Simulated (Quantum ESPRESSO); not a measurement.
# Neighbours in VSe₂, shell by shell

VSe₂, trigonal, space group P3̄m1 (No. 164), a = 3.276 Å and c = 6.149 Å. The picture shows the structure after relaxing cell and atoms with PBEsol in Quantum ESPRESSO.

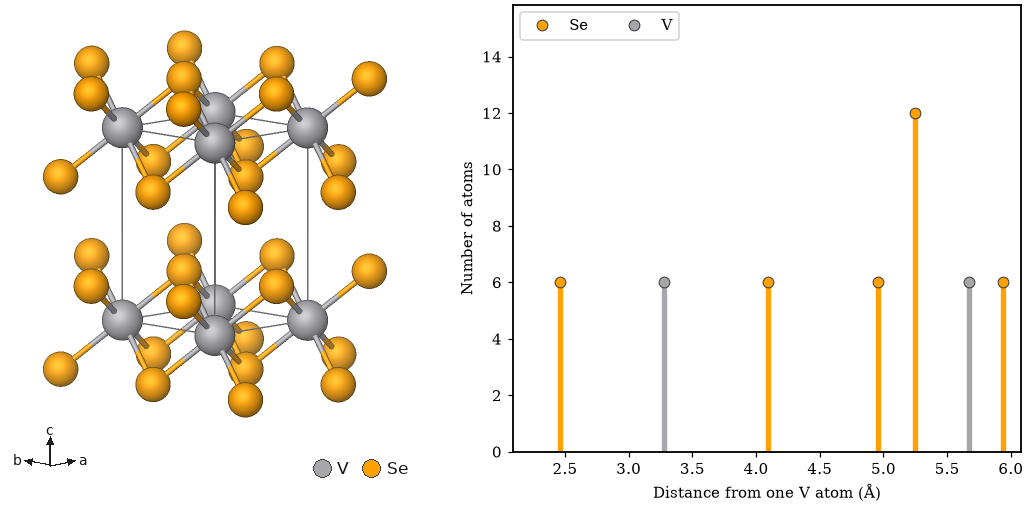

Counting outward from one V, the atoms come in shells: 6 Se at 2.46 Å, 6 V at 3.28 Å, 6 Se at 4.10 Å and 6 Se at 4.95 Å. A pair distribution function has its peaks at these distances, each broadened by the atoms' motion. The nearest other V atoms lie 3.28 Å away, 1.33 times as far as the first shell.

| distance (Å) | element | atoms |
| --- | --- | --- |
| 2.458 | Se | 6 |
| 3.276 | V | 6 |
| 4.096 | Se | 6 |
| 4.954 | Se | 6 |
| 5.245 | Se | 12 |
| 5.674 | V | 6 |
| 5.940 | Se | 6 |

Measured cost: 4.5 min on 8 MPI ranks of Arm Neoverse V2, shared host (Quantum ESPRESSO's pw.x, cell relaxation, PBEsol, spin-polarised, VSe2, 3 atoms, k-mesh 12×12×6, cutoff 612.3 eV).

[This study's Quantum ESPRESSO runs used version 7.5.]
